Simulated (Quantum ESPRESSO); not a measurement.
# Atomic motion in the optical modes of BN

BN (space group R3m, No. 160). Drawn are two of the zone-centre modes. The arrows give direction and relative size of each atom's displacement. Modes computed with LDA in Quantum ESPRESSO, at the computed lattice constants.

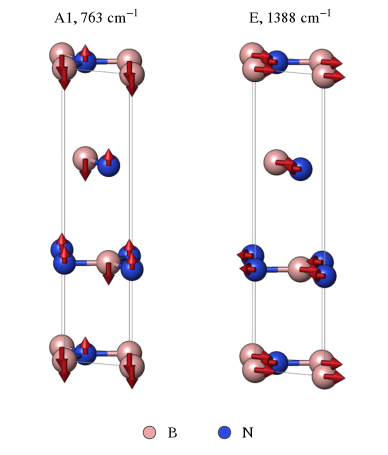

- The A1 mode at 763 cm⁻¹: the B and N atoms move against each other, B 1.3 times as far as N, the inverse of their mass ratio.
- The E mode at 1388 cm⁻¹ is twofold, so the motion can also point elsewhere; in it the B and N atoms move against each other, B 1.3 times as far as N, the inverse of their mass ratio. It absorbs infrared light.
- For polar vibrations these are the transverse frequencies; the longitudinal partner, which the crystal's own electric field lifts, lies higher.

Wall times in the study that this comes from, which may hold more runs than are used here (LDA, BN, 2 atoms, k-mesh 9×9×9, cutoff 84 Ry), on shared hosts:

| program | run | hardware | wall time |
| --- | --- | --- | --- |
| Quantum ESPRESSO's pw.x | SCF | 4 MPI ranks of Arm Neoverse V1 | 9.2 s |
| Quantum ESPRESSO's ph.x | phonons by linear response | 4 MPI ranks of Arm Neoverse V1 | 85 s |
| Quantum ESPRESSO's dynmat.x | zone-centre modes, IR and Raman | 1 thread of Arm Neoverse V1 | 0.45 s |

Each time is that of one step. Some steps read the files of earlier runs, which need not all be listed here.

[This study's Quantum ESPRESSO runs used version 7.5.]
